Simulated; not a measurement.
**K: biaxial against axial strain**

This session takes K and sets out to map the energy over biaxial and axial strain.

Method: DFT PBE, scalar-relativistic, plane waves, PAW.

**1. Starting point**

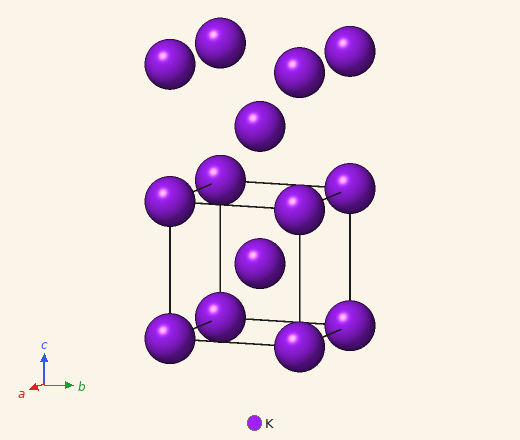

The starting structure, seen slightly off an axis (potassium purple). 1×1×2 cells are drawn. Atoms on the faces are drawn again on the opposite ones. The cell drawn here is the conventional one.

Coordinates:

```cif
data_structure
_symmetry_space_group_name_H-M 'Im-3m'
_symmetry_Int_Tables_number 229
_cell_length_a 5.2360
_cell_length_b 5.2360
_cell_length_c 5.2360
_cell_angle_alpha 90.000
_cell_angle_beta 90.000
_cell_angle_gamma 90.000
_cell_volume 143.55
loop_
_atom_site_label
_atom_site_type_symbol
_atom_site_symmetry_multiplicity
_atom_site_Wyckoff_symbol
_atom_site_fract_x
_atom_site_fract_y
_atom_site_fract_z
_atom_site_occupancy
K1 K 2 a 0.00000 0.00000 0.00000 1
```

No relaxation comes first: the listed cell is the starting point.

**2. Zero of energy**

Reference values: F = -1537.7878 eV; pressure 0.10 GPa; largest force 0.000 eV/Å; gap on the mesh none (metal). It was computed beforehand with the settings of the runs below.

**3. The scan: biaxial against axial strain**

The cell is strained by p along both x and y and by q along z, with fractional coordinates fixed.

**4. p = -0.080, q = -0.080**

Input file input.yaml:

```yaml
crystal:
  lattice:
    - [-2.40856, 2.40856, 2.40856]
    - [2.40856, -2.40856, 2.40856]
    - [2.40856, 2.40856, -2.40856]
  atoms:
    - { symbol: K, position: [0.0, 0.0, 0.0] }
basis:
  ecutwfc: 420
kpoints:
  mp_grid: { grid: [14, 14, 14] }
hamiltonian:
  xc: pbe
scf:
  occupations: { method: gaussian, width: 0.15 }
output:
  forces: true
  stress: true
  eigenvalues: true
```

On the command line:

```console
$ dft run input.yaml --threads 1 --pin off --max-ram 2560MiB --backend cpu --events-out ev --progress --plain --runs-dir out
```

Log (excerpt; [...] marks lines left out):

```text
Warning: RAYON_NUM_THREADS=1 ignored (pool sized by the plan → 1); use --threads N
[...]
Pseudopotentials: kind: paw
Pseudopotential: K, paw, valence charge 9, recommended cutoff 420 eV (normal), K.paw
Functional definition: PBE
[...]
Crystal: 1 atoms, lattice volume = 55.890 Å³
Basis set: ecut = 420 eV, 1061 PW (Γ), exchange–correlation on 60×60×60 points (8 copies of the dense FFT grid, shifted against one another)
Bands: 9, of which v1, the nominal top of the filled ones, is band 5 counted from 1 (4 counted from 0)
Symmetry: 48 space group operations
Space group: Im-3m (ITA 229), of the structure as read, at distance tolerance 3.8e-5 Å
k-points: 104 of 2744
[...]
SCF iter   6: F=-1537.713520 eV  HF=-1537.713520 eV  |F-HF|=6.37e-10  |Δ(HF+E_count)|=   7.47e-9  Δρ=1.58e-6  dr2=1.18e-9  ethr=6.50e-11  ⟨swp⟩=1.7  Hψ=3209  notcnv=0
[...]
SCF converged after 6 iterations
Free energy (F): -1537.713520 eV
[...]
E sigma→0 (E₀):  -1537.709479 eV
Entropy (-TS):   -0.008082 eV (-8.082 meV/atom)
Fermi energy:    3.064849 eV
[...]
--- Forces (eV/Å), atoms counted from 1 ---
  atom   1  K      0.00000000    -0.00000000     0.00000000
[...]
--- Stress (GPa, compression-positive) ---
        1.675485      -0.000000       0.000000
       -0.000000       1.675485       0.000000
       -0.000000       0.000000       1.675485
  P = ⅓ Tr σ = 1.6755 GPa (16.755 kbar)
--- Band table (eV; the first three rows and the last of 104) ---
  k-point 0: bands = ["-28.9591", "-12.3734", "-12.3734", "-12.3734", "0.4929", "7.5765", "7.5765", "7.5765", "8.6594"]
[...]
```

It took 3.8 s on 1 thread of Arm Neoverse N1, shared host; peak memory 0.32 GiB.

**5. p = -0.080, q = 0.000**

input.yaml: that of step 4 with these lines changed.

```diff
@@ -2,5 +2,5 @@
   lattice:
-    - [-2.40856, 2.40856, 2.40856]
-    - [2.40856, -2.40856, 2.40856]
-    - [2.40856, 2.40856, -2.40856]
+    - [-2.40856, 2.40856, 2.618]
+    - [2.40856, -2.40856, 2.618]
+    - [2.40856, 2.40856, -2.618]
   atoms:
```

On the command line:

```console
$ dft run input.yaml --threads 1 --pin off --max-ram 2560MiB --backend cpu --events-out ev --progress --plain --runs-dir out
```

Log (excerpt; [...] marks lines left out):

```text
[...]
SCF converged after 6 iterations
Free energy (F): -1537.752816 eV
[...]
E sigma→0 (E₀):  -1537.748620 eV
Entropy (-TS):   -0.008392 eV (-8.392 meV/atom)
Fermi energy:    2.627716 eV
[...]
--- Forces (eV/Å), atoms counted from 1 ---
  atom   1  K      0.00000000     0.00000000     0.00000000
[...]
--- Stress (GPa, compression-positive) ---
        1.019839       0.000000       0.000000
        0.000000       1.019839      -0.000000
        0.000000      -0.000000       0.975867
  P = ⅓ Tr σ = 1.0052 GPa (10.052 kbar)
--- Band table (eV; the first three rows and the last of 244) ---
  k-point 0: bands = ["-29.4144", "-12.8447", "-12.8447", "-12.8433", "0.1868", "6.9586", "6.9586", "7.3882", "7.8002"]
[...]
```

It took 8.8 s on 1 thread of Arm Neoverse N1, shared host; peak memory 0.39 GiB.

**6. p = -0.080, q = 0.080**

input.yaml: that of step 5 with these lines changed.

```diff
@@ -2,5 +2,5 @@
   lattice:
-    - [-2.40856, 2.40856, 2.618]
-    - [2.40856, -2.40856, 2.618]
-    - [2.40856, 2.40856, -2.618]
+    - [-2.40856, 2.40856, 2.82744]
+    - [2.40856, -2.40856, 2.82744]
+    - [2.40856, 2.40856, -2.82744]
   atoms:
```

On the command line:

```console
$ dft run input.yaml --threads 1 --pin off --max-ram 2560MiB --backend cpu --events-out ev --progress --plain --runs-dir out
```

Log (excerpt; [...] marks lines left out):

```text
Warning: RAYON_NUM_THREADS=1 ignored (pool sized by the plan → 1); use --threads N
[...]
[... 3 set-up lines as earlier in the session ...]
[...]
Crystal: 1 atoms, lattice volume = 65.610 Å³
Basis set: ecut = 420 eV, 1301 PW (Γ), exchange–correlation on 60×60×60 points (8 copies of the dense FFT grid, shifted against one another)
[...]
Fermi energy:    2.258940 eV
[...]
--- Forces (eV/Å), atoms counted from 1 ---
  atom   1  K      0.00000000    -0.00000000    -0.00000000
[...]
--- Stress (GPa, compression-positive) ---
        0.531355      -0.000000      -0.000000
       -0.000000       0.531355       0.000000
       -0.000000      -0.000000       0.528395
  P = ⅓ Tr σ = 0.5304 GPa (5.304 kbar)
--- Band table (eV; the first three rows and the last of 244) ---
  k-point 0: bands = ["-29.8121", "-13.2531", "-13.2531", "-13.2516", "-0.0664", "6.4774", "6.4774", "7.0776", "7.2166"]
[...]
```

It took 11 s on 1 thread of Arm Neoverse N1, shared host; peak memory 0.4 GiB.

**7. At p = 0.000, q = -0.080**

input.yaml: that of step 6 with these lines changed.

```diff
@@ -2,5 +2,5 @@
   lattice:
-    - [-2.40856, 2.40856, 2.82744]
-    - [2.40856, -2.40856, 2.82744]
-    - [2.40856, 2.40856, -2.82744]
+    - [-2.618, 2.618, 2.40856]
+    - [2.618, -2.618, 2.40856]
+    - [2.618, 2.618, -2.40856]
   atoms:
```

On the command line:

```console
$ dft run input.yaml --threads 1 --pin off --max-ram 2560MiB --backend cpu --events-out ev --progress --plain --runs-dir out
```

Log (excerpt; [...] marks lines left out):

```text
[...]
SCF converged after 6 iterations
Free energy (F): -1537.776316 eV
[...]
E sigma→0 (E₀):  -1537.772149 eV
Entropy (-TS):   -0.008333 eV (-8.333 meV/atom)
Fermi energy:    2.230672 eV
[...]
--- Forces (eV/Å), atoms counted from 1 ---
  atom   1  K      0.00000000     0.00000000     0.00000000
[...]
--- Stress (GPa, compression-positive) ---
        0.451366      -0.000000       0.000000
       -0.000000       0.451366       0.000000
        0.000000       0.000000       0.577241
  P = ⅓ Tr σ = 0.4933 GPa (4.933 kbar)
--- Band table (eV; the first three rows and the last of 244) ---
  k-point 0: bands = ["-29.8459", "-13.2871", "-13.2864", "-13.2864", "-0.0861", "6.3254", "6.7846", "6.7846", "7.2724"]
[...]
```

Run time: 11 s. Hardware: 1 thread of Arm Neoverse N1, shared host; peak memory 0.4 GiB.

**8. p = 0.000, q = 0.080**

input.yaml: that of step 7 with these lines changed.

```diff
@@ -2,5 +2,5 @@
   lattice:
-    - [-2.618, 2.618, 2.40856]
-    - [2.618, -2.618, 2.40856]
-    - [2.618, 2.618, -2.40856]
+    - [-2.618, 2.618, 2.82744]
+    - [2.618, -2.618, 2.82744]
+    - [2.618, 2.618, -2.82744]
   atoms:
```

On the command line:

```console
$ dft run input.yaml --threads 1 --pin off --max-ram 2560MiB --backend cpu --events-out ev --progress --plain --runs-dir out
```

Log (excerpt; [...] marks lines left out):

```text
[...]
SCF converged after 6 iterations
Free energy (F): -1537.786085 eV
[...]
E sigma→0 (E₀):  -1537.781524 eV
Entropy (-TS):   -0.009121 eV (-9.121 meV/atom)
Fermi energy:    1.554269 eV
[...]
--- Forces (eV/Å), atoms counted from 1 ---
  atom   1  K     -0.00000000     0.00000000     0.00000000
[...]
--- Stress (GPa, compression-positive) ---
       -0.152205       0.000000      -0.000000
        0.000000      -0.152205       0.000000
        0.000000       0.000000      -0.172200
  P = ⅓ Tr σ = -0.1589 GPa (-1.589 kbar)
--- Band table (eV; the first three rows and the last of 244) ---
  k-point 0: bands = ["-30.6092", "-14.0629", "-14.0629", "-14.0627", "-0.5302", "5.6840", "5.6840", "6.0290", "6.4109"]
[...]
```

It took 14 s on 1 thread of Arm Neoverse N1, shared host; peak memory 0.43 GiB.

**9. At p = 0.080, q = -0.080**

input.yaml: that of step 8 with these lines changed.

```diff
@@ -2,5 +2,5 @@
   lattice:
-    - [-2.618, 2.618, 2.82744]
-    - [2.618, -2.618, 2.82744]
-    - [2.618, 2.618, -2.82744]
+    - [-2.82744, 2.82744, 2.40856]
+    - [2.82744, -2.82744, 2.40856]
+    - [2.82744, 2.82744, -2.40856]
   atoms:
```

On the command line:

```console
$ dft run input.yaml --threads 1 --pin off --max-ram 2560MiB --backend cpu --events-out ev --progress --plain --runs-dir out
```

Log (excerpt; [...] marks lines left out):

```text
[...]
SCF converged after 6 iterations
Free energy (F): -1537.782132 eV
[...]
E sigma→0 (E₀):  -1537.777703 eV
Entropy (-TS):   -0.008858 eV (-8.858 meV/atom)
Fermi energy:    1.582646 eV
[...]
--- Forces (eV/Å), atoms counted from 1 ---
  atom   1  K     -0.00000000     0.00000000    -0.00000000
[...]
--- Stress (GPa, compression-positive) ---
       -0.205224      -0.000000       0.000000
       -0.000000      -0.205224      -0.000000
        0.000000       0.000000       0.036635
  P = ⅓ Tr σ = -0.1246 GPa (-1.246 kbar)
--- Band table (eV; the first three rows and the last of 244) ---
  k-point 0: bands = ["-30.5837", "-14.0370", "-14.0367", "-14.0367", "-0.5137", "5.3190", "6.1424", "6.1630", "6.1630"]
[...]
```

Run time: 13 s. Hardware: 1 thread of Arm Neoverse N1, shared host; peak memory 0.43 GiB.

**10. Point p = 0.080, q = 0.000**

input.yaml: that of step 9 with these lines changed.

```diff
@@ -2,5 +2,5 @@
   lattice:
-    - [-2.82744, 2.82744, 2.40856]
-    - [2.82744, -2.82744, 2.40856]
-    - [2.82744, 2.82744, -2.40856]
+    - [-2.82744, 2.82744, 2.618]
+    - [2.82744, -2.82744, 2.618]
+    - [2.82744, 2.82744, -2.618]
   atoms:
```

On the command line:

```console
$ dft run input.yaml --threads 1 --pin off --max-ram 2560MiB --backend cpu --events-out ev --progress --plain --runs-dir out
```

Log (excerpt; [...] marks lines left out):

```text
Warning: RAYON_NUM_THREADS=1 ignored (pool sized by the plan → 1); use --threads N
[...]
[... 3 set-up lines as earlier in the session ...]
[...]
Crystal: 1 atoms, lattice volume = 83.718 Å³
Basis set: ecut = 420 eV, 1609 PW (Γ), exchange–correlation on 64×64×64 points (8 copies of the dense FFT grid, shifted against one another)
[...]
Fermi energy:    1.273601 eV
[...]
--- Forces (eV/Å), atoms counted from 1 ---
  atom   1  K     -0.00000000     0.00000000     0.00000000
[...]
--- Stress (GPa, compression-positive) ---
       -0.372948      -0.000000      -0.000000
       -0.000000      -0.372948       0.000000
        0.000000      -0.000000      -0.313092
  P = ⅓ Tr σ = -0.3530 GPa (-3.530 kbar)
--- Band table (eV; the first three rows and the last of 244) ---
  k-point 0: bands = ["-30.9481", "-14.4052", "-14.4051", "-14.4051", "-0.7103", "5.1870", "5.5547", "5.5547", "6.0003"]
[...]
```

It took 15 s on 1 thread of Arm Neoverse N1, shared host; peak memory 0.44 GiB.

**11. Point p = 0.080, q = 0.080**

input.yaml: that of step 10 with these lines changed.

```diff
@@ -2,5 +2,5 @@
   lattice:
-    - [-2.82744, 2.82744, 2.618]
-    - [2.82744, -2.82744, 2.618]
-    - [2.82744, 2.82744, -2.618]
+    - [-2.82744, 2.82744, 2.82744]
+    - [2.82744, -2.82744, 2.82744]
+    - [2.82744, 2.82744, -2.82744]
   atoms:
```

On the command line:

```console
$ dft run input.yaml --threads 1 --pin off --max-ram 2560MiB --backend cpu --events-out ev --progress --plain --runs-dir out
```

Log (excerpt; [...] marks lines left out):

```text
[...]
SCF converged after 6 iterations
Free energy (F): -1537.758234 eV
[...]
E sigma→0 (E₀):  -1537.753453 eV
Entropy (-TS):   -0.009561 eV (-9.561 meV/atom)
Fermi energy:    1.011683 eV
[...]
--- Forces (eV/Å), atoms counted from 1 ---
  atom   1  K     -0.00000000    -0.00000000     0.00000000
[...]
--- Stress (GPa, compression-positive) ---
       -0.495161       0.000000      -0.000000
       -0.000000      -0.495161       0.000000
       -0.000000      -0.000000      -0.495161
  P = ⅓ Tr σ = -0.4952 GPa (-4.952 kbar)
--- Band table (eV; the first three rows and the last of 104) ---
  k-point 0: bands = ["-31.2691", "-14.7284", "-14.7284", "-14.7284", "-0.8717", "5.0703", "5.0703", "5.0703", "5.8547"]
[...]
```

It took 7.1 s on 1 thread of Arm Neoverse N1, shared host; peak memory 0.37 GiB.

**12. p = -0.080, q = -0.040**

input.yaml: that of step 11 with these lines changed.

```diff
@@ -2,5 +2,5 @@
   lattice:
-    - [-2.82744, 2.82744, 2.82744]
-    - [2.82744, -2.82744, 2.82744]
-    - [2.82744, 2.82744, -2.82744]
+    - [-2.40856, 2.40856, 2.51328]
+    - [2.40856, -2.40856, 2.51328]
+    - [2.40856, 2.40856, -2.51328]
   atoms:
```

On the command line:

```console
$ dft run input.yaml --threads 1 --pin off --max-ram 2560MiB --backend cpu --events-out ev --progress --plain --runs-dir out
```

Log (excerpt; [...] marks lines left out):

```text
Warning: RAYON_NUM_THREADS=1 ignored (pool sized by the plan → 1); use --threads N
[...]
[... 3 set-up lines as earlier in the session ...]
[...]
Crystal: 1 atoms, lattice volume = 58.320 Å³
Basis set: ecut = 420 eV, 1133 PW (Γ), exchange–correlation on 60×60×60 points (8 copies of the dense FFT grid, shifted against one another)
[...]
Fermi energy:    2.836993 eV
[...]
--- Forces (eV/Å), atoms counted from 1 ---
  atom   1  K      0.00000000    -0.00000000    -0.00000000
[...]
--- Stress (GPa, compression-positive) ---
        1.325843      -0.000000       0.000000
       -0.000000       1.325843       0.000000
        0.000000      -0.000000       1.280102
  P = ⅓ Tr σ = 1.3106 GPa (13.106 kbar)
--- Band table (eV; the first three rows and the last of 244) ---
  k-point 0: bands = ["-29.1947", "-12.6178", "-12.6178", "-12.6170", "0.3322", "7.2479", "7.2479", "7.4798", "8.2114"]
[...]
```

Wall time 8.8 s (1 thread of Arm Neoverse N1, shared host); peak memory 0.39 GiB.

**13. Point p = -0.080, q = 0.040**

input.yaml: that of step 12 with these lines changed.

```diff
@@ -2,5 +2,5 @@
   lattice:
-    - [-2.40856, 2.40856, 2.51328]
-    - [2.40856, -2.40856, 2.51328]
-    - [2.40856, 2.40856, -2.51328]
+    - [-2.40856, 2.40856, 2.72272]
+    - [2.40856, -2.40856, 2.72272]
+    - [2.40856, 2.40856, -2.72272]
   atoms:
```

On the command line:

```console
$ dft run input.yaml --threads 1 --pin off --max-ram 2560MiB --backend cpu --events-out ev --progress --plain --runs-dir out
```

Log (excerpt; [...] marks lines left out):

```text
Warning: RAYON_NUM_THREADS=1 ignored (pool sized by the plan → 1); use --threads N
[...]
[... 3 set-up lines as earlier in the session ...]
[...]
Crystal: 1 atoms, lattice volume = 63.180 Å³
Basis set: ecut = 420 eV, 1253 PW (Γ), exchange–correlation on 60×60×60 points (8 copies of the dense FFT grid, shifted against one another)
[...]
Fermi energy:    2.435014 eV
[...]
--- Forces (eV/Å), atoms counted from 1 ---
  atom   1  K      0.00000000     0.00000000     0.00000000
[...]
--- Stress (GPa, compression-positive) ---
        0.755077       0.000000      -0.000000
        0.000000       0.755077       0.000000
        0.000000       0.000000       0.733824
  P = ⅓ Tr σ = 0.7480 GPa (7.480 kbar)
--- Band table (eV; the first three rows and the last of 244) ---
  k-point 0: bands = ["-29.6197", "-13.0558", "-13.0558", "-13.0543", "0.0545", "6.7033", "6.7033", "7.3007", "7.4232"]
[...]
```

Run time: 10 s. Hardware: 1 thread of Arm Neoverse N1, shared host; peak memory 0.4 GiB.

**14. At p = -0.040, q = -0.080**

input.yaml: that of step 13 with these lines changed.

```diff
@@ -2,5 +2,5 @@
   lattice:
-    - [-2.40856, 2.40856, 2.72272]
-    - [2.40856, -2.40856, 2.72272]
-    - [2.40856, 2.40856, -2.72272]
+    - [-2.51328, 2.51328, 2.40856]
+    - [2.51328, -2.51328, 2.40856]
+    - [2.51328, 2.51328, -2.40856]
   atoms:
```

On the command line:

```console
$ dft run input.yaml --threads 1 --pin off --max-ram 2560MiB --backend cpu --events-out ev --progress --plain --runs-dir out
```

Log (excerpt; [...] marks lines left out):

```text
[...]
SCF converged after 6 iterations
Free energy (F): -1537.753859 eV
[...]
E sigma→0 (E₀):  -1537.749768 eV
Entropy (-TS):   -0.008183 eV (-8.183 meV/atom)
Fermi energy:    2.619184 eV
[...]
--- Forces (eV/Å), atoms counted from 1 ---
  atom   1  K      0.00000000    -0.00000000     0.00000000
[...]
--- Stress (GPa, compression-positive) ---
        0.969012       0.000000       0.000000
        0.000000       0.969012       0.000000
       -0.000000      -0.000000       1.035638
  P = ⅓ Tr σ = 0.9912 GPa (9.912 kbar)
--- Band table (eV; the first three rows and the last of 244) ---
  k-point 0: bands = ["-29.4239", "-12.8542", "-12.8537", "-12.8537", "0.1807", "6.9154", "7.1552", "7.1552", "7.9301"]
[...]
```

It took 8.9 s on 1 thread of Arm Neoverse N1, shared host; peak memory 0.4 GiB.

**15. p = -0.040, q = 0.000**

input.yaml: that of step 14 with these lines changed.

```diff
@@ -2,5 +2,5 @@
   lattice:
-    - [-2.51328, 2.51328, 2.40856]
-    - [2.51328, -2.51328, 2.40856]
-    - [2.51328, 2.51328, -2.40856]
+    - [-2.51328, 2.51328, 2.618]
+    - [2.51328, -2.51328, 2.618]
+    - [2.51328, 2.51328, -2.618]
   atoms:
```

On the command line:

```console
$ dft run input.yaml --threads 1 --pin off --max-ram 2560MiB --backend cpu --events-out ev --progress --plain --runs-dir out
```

Log (excerpt; [...] marks lines left out):

```text
[...]
SCF converged after 6 iterations
Free energy (F): -1537.777761 eV
[...]
E sigma→0 (E₀):  -1537.773526 eV
Entropy (-TS):   -0.008470 eV (-8.470 meV/atom)
Fermi energy:    2.219126 eV
[...]
--- Forces (eV/Å), atoms counted from 1 ---
  atom   1  K      0.00000000     0.00000000    -0.00000000
[...]
--- Stress (GPa, compression-positive) ---
        0.491642      -0.000000       0.000000
       -0.000000       0.491642      -0.000000
        0.000000       0.000000       0.458757
  P = ⅓ Tr σ = 0.4807 GPa (4.807 kbar)
--- Band table (eV; the first three rows and the last of 244) ---
  k-point 0: bands = ["-29.8539", "-13.2950", "-13.2950", "-13.2946", "-0.0917", "6.5377", "6.5377", "6.7442", "7.4244"]
[...]
```

Wall time 11 s (1 thread of Arm Neoverse N1, shared host); peak memory 0.4 GiB.

**16. p = -0.040, q = 0.080**

input.yaml: that of step 15 with these lines changed.

```diff
@@ -2,5 +2,5 @@
   lattice:
-    - [-2.51328, 2.51328, 2.618]
-    - [2.51328, -2.51328, 2.618]
-    - [2.51328, 2.51328, -2.618]
+    - [-2.51328, 2.51328, 2.82744]
+    - [2.51328, -2.51328, 2.82744]
+    - [2.51328, 2.51328, -2.82744]
   atoms:
```

On the command line:

```console
$ dft run input.yaml --threads 1 --pin off --max-ram 2560MiB --backend cpu --events-out ev --progress --plain --runs-dir out
```

Log (excerpt; [...] marks lines left out):

```text
[...]
SCF converged after 6 iterations
Free energy (F): -1537.786831 eV
[...]
E sigma→0 (E₀):  -1537.782452 eV
Entropy (-TS):   -0.008760 eV (-8.760 meV/atom)
Fermi energy:    1.882014 eV
[...]
--- Forces (eV/Å), atoms counted from 1 ---
  atom   1  K     -0.00000000     0.00000000     0.00000000
[...]
--- Stress (GPa, compression-positive) ---
        0.130881       0.000000       0.000000
        0.000000       0.130881      -0.000000
        0.000000      -0.000000       0.118614
  P = ⅓ Tr σ = 0.1268 GPa (1.268 kbar)
--- Band table (eV; the first three rows and the last of 244) ---
  k-point 0: bands = ["-30.2301", "-13.6787", "-13.6787", "-13.6780", "-0.3166", "6.0542", "6.0542", "6.5899", "6.7280"]
[...]
```

Wall time 12 s (1 thread of Arm Neoverse N1, shared host); peak memory 0.42 GiB.

**17. At p = 0.000, q = -0.040**

input.yaml: that of step 16 with these lines changed.

```diff
@@ -2,5 +2,5 @@
   lattice:
-    - [-2.51328, 2.51328, 2.82744]
-    - [2.51328, -2.51328, 2.82744]
-    - [2.51328, 2.51328, -2.82744]
+    - [-2.618, 2.618, 2.51328]
+    - [2.618, -2.618, 2.51328]
+    - [2.618, 2.618, -2.51328]
   atoms:
```

On the command line:

```console
$ dft run input.yaml --threads 1 --pin off --max-ram 2560MiB --backend cpu --events-out ev --progress --plain --runs-dir out
```

Log (excerpt; [...] marks lines left out):

```text
[...]
SCF converged after 6 iterations
Free energy (F): -1537.784172 eV
[...]
E sigma→0 (E₀):  -1537.779915 eV
Entropy (-TS):   -0.008514 eV (-8.514 meV/atom)
Fermi energy:    2.037167 eV
[...]
--- Forces (eV/Å), atoms counted from 1 ---
  atom   1  K     -0.00000000     0.00000000     0.00000000
[...]
--- Stress (GPa, compression-positive) ---
        0.263184       0.000000       0.000000
        0.000000       0.263184       0.000000
        0.000000      -0.000000       0.311017
  P = ⅓ Tr σ = 0.2791 GPa (2.791 kbar)
--- Band table (eV; the first three rows and the last of 244) ---
  k-point 0: bands = ["-30.0562", "-13.5015", "-13.5011", "-13.5011", "-0.2140", "6.2447", "6.4581", "6.4581", "7.1778"]
[...]
```

Wall time 12 s (1 thread of Arm Neoverse N1, shared host); peak memory 0.41 GiB.

(Part 1 of 2 ends here.)
